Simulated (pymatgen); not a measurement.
# X-ray and neutron powder patterns of SrAlSi

SrAlSi in the hexagonal space group P6̄m2, a = 4.250 Å and c = 4.779 Å (computed by DFT). Both patterns were computed from this one structure by kinematic theory, for Cu Kα radiation (1.5418 Å) and neutrons of 1.594 Å (nuclear scattering alone). The axis Q = 4π sin θ/λ doesn’t depend on the wavelength, so lines of the same planes stand at the same place.

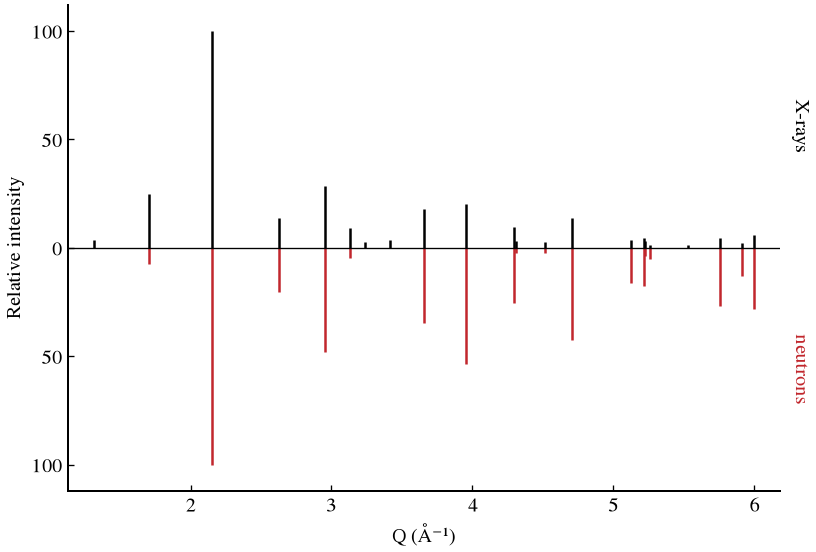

(101), at d = 2.916 Å, is the strongest line with both in the range shown. (112) goes from 20 % with X-rays to 54 % with neutrons. X-rays scatter from electrons, so Sr with 38 of them outweighs Al with 13, and the atoms' scattering falls off towards high Q. Neutrons scatter from nuclei, without such a fall-off, and with scattering lengths that have nothing to do with the number of electrons: 7.0 fm for Sr, 4.1 fm for Si and 3.4 fm for Al. The X-ray pattern was computed with B factors of 0.9 to 1.8 Å², the neutron pattern with B factors of 0.7 to 0.9 Å². Both patterns are scaled to their strongest line in the range shown; lines under about 2 % are missing. Whether SrAlSi takes this structure at room conditions isn't tested here.

Wall times of the underlying runs (pymatgen, SrAlSi), all on 1 thread of AMD EPYC 9R45 (Zen 5), shared host:

| run | wall time |
| --- | --- |
| X-ray powder pattern | 1 s |
| neutron powder pattern | 0.97 s |
